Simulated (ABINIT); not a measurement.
# KI (Pm-3m): G0W0 in ABINIT against the k mesh, part 2 of 2

Aim: move the k mesh of a G0W0 run on KI (Pm-3m) over a wide range.

ABINIT 10.8.3; LDA and many-body steps on it, plane waves. Known limits of the many-body steps: not at the basis limit; no spin-orbit coupling; coarse k mesh.

So far. Step 4 (Empty states on the mesh, 4×4×4 mesh, 44 bands): On this mesh the gap is 2.984 eV. Step 5 (Screening, 1×1×1 mesh, 40 bands, screening to 106.1 eV): Local fields lower ε∞ by 19 %. On a Γ-centred mesh this coarse the value itself is usually too large, while a short band sum pulls it down.

## Step 8: 2×2×2

The self-energy is evaluated for the states that the input lists, and the levels follow from it, in one-shot runs by the linearised quasiparticle equation.

This step: G0W0 on LDA, plane waves, norm-conserving pseudopotentials.

run.abi reads:

```
acell 3*1.0 Angstrom
rprim 
  4.291196660000 0.000000000000 0.000000000000
  0.000000000000 4.291196660000 0.000000000000
  0.000000000000 0.000000000000 4.291196660000
ntypat 2
znucl 19 53
natom 2
typat 1 2
xred 
  0.000000000000 0.000000000000 0.000000000000
  0.500000000000 0.500000000000 0.500000000000
pp_dirpath "pseudos"
pseudos "K.upf, I.upf"
ecut 32
ngkpt 2 2 2
nshiftk 1
shiftk 0 0 0
kptopt 1
chksymbreak 0
istwfk *1
occopt 1
irdwfk 1
optdriver 4
nband 40
gwcalctyp 0
ecutsigx 32
symsigma 1
nkptgw 2
kptgw 
  0.5000000000 0.5000000000 0.0000000000
  0.0000000000 0.0000000000 0.0000000000
bdgw 
  6 10
  6 11
ecuteps 3.9
irdscr 1
ppmodel 1
indata_prefix "in"
outdata_prefix "out"
tmpdata_prefix "tmp"
```

Started as:

```sh
> OMP_NUM_THREADS=1 mpirun -n 4 abinit run.abi > log
```

Numbers of over 12 decimals in the logs are rounded to 6 here.

What it wrote:

```text
.Version 10.8.3 of ABINIT. v10.8.2 released Aug 2026.

 Symmetries : space group Pm -3 m (#221); Bravais cP (primitive cubic)
[... echo of the input left out ...]
== DATASET  1 ==================================================================
-   mpi_nproc: 4, omp_nthreads: 1 (-1 if OMP is not activated)

--- !DatasetInfo
iteration_state: {dtset: 1, }
dimensions: {natom: 2, nkpt: 4, mband: 40, nsppol: 1, nspinor: 1, nspden: 1, mpw: 4636, }
cutoff_energies: {ecut:  32.0, pawecutdg:  -1.0, }
electrons: {nelect:   1.60000000E+01, charge:   0.00000000E+00, occopt:   1.00000000E+00, tsmear:   1.00000000E-02, }

 SIGMA: Calculation of the GW corrections

 Based on a program developped by R.W. Godby, V. Olevano, G. Onida, and L. Reining.
 Incorporated in ABINIT by V. Olevano, G.-M. Rignanese, and M. Torrent.
.Using double precision arithmetic ; gwpc =  8

[... cell and pseudopotentials left out ...]
--------------------------------------------------------------------------------

 ==== K-mesh for the wavefunctions ====
 Number of points in the irreducible wedge :     4
[... list of points left out ...]
 Together with 48 symmetry operations and time-reversal symmetry
 yields     8 points in the full Brillouin Zone.

 ==== Q-mesh for screening function ====
 Number of points in the irreducible wedge :     4
[... list of points left out ...]
 Together with 48 symmetry operations and time-reversal symmetry
 yields     8 points in the full Brillouin Zone.

 vcoul_init : cutoff-mode = AUXILIARY_FUNCTION
 q-points for optical limit:   1
     1)      0.000010    0.000020    0.000030
 setmesh: FFT mesh size selected  =    45x   45x   45
          total number of points  =        91125

 Number of electrons calculated from density =   16.0000; Expected =   16.0000
[...]
number of omega for Sigma on real axis              0
 max omega for Sigma on real axis  [eV]           0.00
 zcut for avoiding poles [eV]                     0.10

 EPSILON^-1 parameters (SCR file):
 dimension of the eps^-1 matrix on file            179
 dimension of the eps^-1 matrix used               179
 number of plane-waves for wavefunctions          4625
 number of bands                                    40
 number of q-points in IBZ                           4
 number of frequencies                               2
 number of real frequencies                          1
 number of imag frequencies                          1

 matrix elements of self-energy operator (all in [eV])

 Perturbative Calculation

--- !SelfEnergy_ee
iteration_state: {dtset: 1, }
kpoint     : [   0.500,    0.500,    0.000, ]
spin       : 1
KS_gap     :    3.663
QP_gap     :    5.450
Delta_QP_KS:    1.787
data: !SigmaeeData |
     Band     E0 <VxcDFT>   SigX SigC(E0)      Z dSigC/dE  Sig(E)    E-E0       E
        6  -0.429 -10.326 -13.514   2.186   0.801  -0.248 -11.129  -0.803  -1.231
        7  -0.429 -10.326 -13.514   2.186   0.801  -0.248 -11.129  -0.803  -1.231
        8   1.313 -11.349 -14.380   2.268   0.806  -0.240 -11.964  -0.615   0.698
[...]
--- !SelfEnergy_ee
iteration_state: {dtset: 1, }
kpoint     : [   0.000,    0.000,    0.000, ]
spin       : 1
KS_gap     :    3.352
QP_gap     :    5.206
Delta_QP_KS:    1.854
data: !SigmaeeData |
     Band     E0 <VxcDFT>   SigX SigC(E0)      Z dSigC/dE  Sig(E)    E-E0       E
[...]
10   5.876  -7.801  -3.166  -2.962   0.833  -0.201  -6.408   1.393   7.269
       11   5.876  -7.801  -3.166  -2.962   0.833  -0.201  -6.408   1.393   7.269

== END DATASET(S) ==============================================================
================================================================================

 -outvars: echo values of variables after computation  --------
           etotal      0.0000000000E+00
            nband          40
             nkpt           4
          spgroup         221
 [... the other variables as echoed above ...]

 Calculation completed.
```

The job ended after 3.7 s (4 MPI ranks of Arm Neoverse V1, shared host; peak memory 0.55 GiB).

Numbers from this step:

```yaml
g0w0_gap_on_the_points_computed: 4.788 eV
starting_gap_on_the_mesh: 2.984 eV
k_of_the_valence_top: 0.5, 0.5, 0
k_of_the_conduction_bottom: 0, 0, 0
z_at_the_valence_top: 0.806
z_at_the_conduction_bottom: 0.835
least_direct_g0w0_gap_on_the_computed_points: 5.206 eV
```

The gap on the mesh goes from 2.98 eV to 4.79 eV, a correction of +1.80 eV.

## Step 9: Screening, 4×4×4 mesh, 40 bands, screening to 106.1 eV

This step: RPA screening on LDA, plane waves, norm-conserving pseudopotentials.

Edit run.abi of step 8 so:

```diff
@@ -15,3 +15,3 @@
 ecut 32
-ngkpt 2 2 2
+ngkpt 4 4 4
 nshiftk 1
@@ -23,17 +23,8 @@
 irdwfk 1
-optdriver 4
+optdriver 3
 nband 40
-gwcalctyp 0
-ecutsigx 32
-symsigma 1
-nkptgw 2
-kptgw 
-  0.5000000000 0.5000000000 0.0000000000
-  0.0000000000 0.0000000000 0.0000000000
-bdgw 
-  6 10
-  6 11
 ecuteps 3.9
-irdscr 1
-ppmodel 1
+inclvkb 2
+awtr 1
+symchi 1
 indata_prefix "in"
```

What it wrote:

```text
.Version 10.8.3 of ABINIT. v10.8.2 released Aug 2026.

 Symmetries : space group Pm -3 m (#221); Bravais cP (primitive cubic)
[... echo of the input left out ...]
== DATASET  1 ==================================================================
-   mpi_nproc: 4, omp_nthreads: 1 (-1 if OMP is not activated)

--- !DatasetInfo
iteration_state: {dtset: 1, }
dimensions: {natom: 2, nkpt: 10, mband: 40, nsppol: 1, nspinor: 1, nspden: 1, mpw: 4636, }
cutoff_energies: {ecut:  32.0, pawecutdg:  -1.0, }
[...]
--------------------------------------------------------------------------------
[... chi0 elements left out ...]
 For q-point:  0.000010 0.000020 0.000030
  dielectric constant =   3.3320
  dielectric constant without local fields =   4.0686

  Average fulfillment of the sum rule on Im[epsilon] for q-point    1 :     56.41  [%]
[... wings left out ...]
  q-point number  2        q = ( 0.250000, 0.000000, 0.000000) [r.l.u.]
--------------------------------------------------------------------------------
[... chi0 elements left out ...]
  Average fulfillment of the sum rule on Im[epsilon] for q-point    2 :     78.32  [%]

 [... 8 further q-points ...]
```

Run time: 10 s. Hardware: 4 MPI ranks; peak memory 0.59 GiB; 40 s of CPU time.

Numbers from this step:

```
ε∞ with local fields, on this mesh, along the program's q direction : 3.332
the same without local fields                                       : 4.069
plasma frequency                                                    : 16.71 eV
plane waves in the screening matrix                                 : 179
```

## Step 10: 4×4×4

This step: G0W0 on LDA, plane waves, norm-conserving pseudopotentials.

Edit run.abi of step 9 so:

```diff
@@ -23,8 +23,17 @@
 irdwfk 1
-optdriver 3
+optdriver 4
 nband 40
+gwcalctyp 0
+ecutsigx 32
+symsigma 1
+nkptgw 2
+kptgw 
+  0.5000000000 0.5000000000 0.0000000000
+  0.0000000000 0.0000000000 0.0000000000
+bdgw 
+  6 10
+  6 11
 ecuteps 3.9
-inclvkb 2
-awtr 1
-symchi 1
+irdscr 1
+ppmodel 1
 indata_prefix "in"
```

What it wrote:

```text
.Version 10.8.3 of ABINIT. v10.8.2 released Aug 2026.

 Symmetries : space group Pm -3 m (#221); Bravais cP (primitive cubic)
[... echo of the input left out ...]
== DATASET  1 ==================================================================
-   mpi_nproc: 4, omp_nthreads: 1 (-1 if OMP is not activated)

--- !DatasetInfo
iteration_state: {dtset: 1, }
dimensions: {natom: 2, nkpt: 10, mband: 40, nsppol: 1, nspinor: 1, nspden: 1, mpw: 4636, }
cutoff_energies: {ecut:  32.0, pawecutdg:  -1.0, }
[...]
Band     E0 <VxcDFT>   SigX SigC(E0)      Z dSigC/dE  Sig(E)    E-E0       E
[...]
10   5.876  -7.879  -3.443  -2.751   0.840  -0.191  -6.464   1.416   7.291
       11   5.876  -7.879  -3.443  -2.751   0.840  -0.191  -6.464   1.416   7.291

== END DATASET(S) ==============================================================
================================================================================

 -outvars: echo values of variables after computation  --------
           etotal      0.0000000000E+00
            nband          40
             nkpt          10
          spgroup         221
 [... the other variables as echoed above ...]

 Calculation completed.
```

The job ended after 5.7 s (4 MPI ranks; peak memory 0.75 GiB; 22 s of CPU time).

Numbers from this step:

| Property | Result |
| --- | --- |
| G0W0 gap on the points computed | 4.928 eV |
| starting gap on the mesh | 2.984 eV |
| k of the valence top | 0.5, 0.5, 0 |
| k of the conduction bottom | 0, 0, 0 |
| least direct G0W0 gap on the computed points | 5.361 eV |

Against the run before, the gap moves by +0.140 eV.

## Step 11: Side by side

Times are wall times on 4 MPI ranks of Arm Neoverse V1, shared host, good to a factor of about two. A run's time includes the screening step that it read.

```csv
run,mesh,bands,screening cutoff (eV),DFT gap (eV),gap on the mesh (eV),direct (eV),ε∞ used,time
1×1×1,1×1×1,40,106.1,3.352,3.677,3.677,12.37,5.1 s
2×2×2,2×2×2,40,106.1,2.984,4.788,5.206,4.79,7 s
4×4×4,4×4×4,40,106.1,2.984,4.928,5.361,3.33,16 s
```

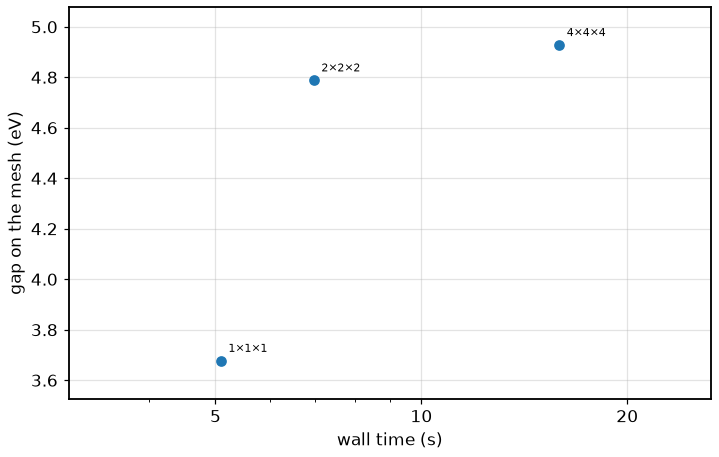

Result against wall time.

## Step 12: Summary of results

```yaml
1x1x1: 3.677 eV
2x2x2: 4.788 eV
4x4x4: 4.928 eV
known_limits: not at the basis limit; no spin-orbit coupling; coarse k mesh
```

The setting moved: k mesh. From 1×1×1 to 4×4×4 the gap moves by +1.25 eV, for 3.1 times the time. The last step still moves it by +0.140 eV. Bands and screening cutoff are coupled, so a series along one setting does not show full convergence. Bands and cutoff are finite, so the gap is not at the basis limit. The miss can reach some tenths of an eV and take either sign; the mesh is an error of its own. The 1×1×1 mesh is coarse for this cell, which bears on the long-range parts of exchange and screening. The many-body steps are scalar-relativistic: spin-orbit coupling is not in them.

[Paths, hosts, dates, memory and timing lines, banners, echoed tables and standing remarks are left out of the program output.]

[Logs are printed without paths, hosts, clocks, repeated set-up lines and the standing remarks that a program may print on its own settings, such as how far it seeks lower states.]

[Runs of the session that timed out or met a known fault of the program may be left out.]

[Hosts, paths, dates, database ids (printed as entryN), source tags and the programs' standing remarks are cut or masked in the printed files.]

[G0W0 gaps are taken among the corrected bands and points alone; a level outside them can change the order at an edge.]

[Where the unnamed code stands beside ABINIT at settings called matched, ABINIT's density can come from a denser mesh and the files from another edition; pairs whose starting gaps differed by over 0.03 eV were left out, so agreement reads better than it is.]
